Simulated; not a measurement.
# Relaxation around an O vacancy in SiO₂

An O vacancy in SiO₂, a crystal with space group P3₁21: charge state +1, in a supercell of 35 atoms whose total spin moment was set to 1 μB. The atoms were relaxed with PBEsol.

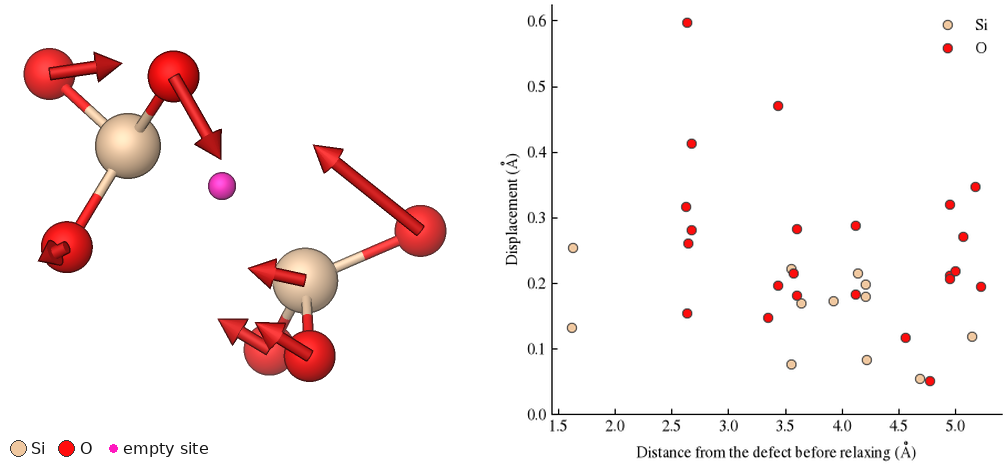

Left: the surroundings of the defect before relaxing, with arrows 3 times as long as the displacements. Right: how far each atom moves.

The nearest neighbours of the empty site are two Si. Their distance from it shrinks from 1.62 to 1.53 Å on average. They don't all do so alike: afterwards they lie between 1.43 and 1.63 Å away. Most of their motion is sideways: the closest two of them approach each other from 3.08 to 2.83 Å. The largest displacement is 0.60 Å; beyond 3.7 Å, half the shortest distance between a defect and its periodic image, no atom moves by more than 0.35 Å.

Cost of the run (relaxation of atoms, PBEsol, spin-polarised, Si12O23, 35 atoms, charge +1, k-mesh 1×1×1, cutoff 420 eV): 34 s of wall time on 4 threads of Arm Neoverse V2, shared host.
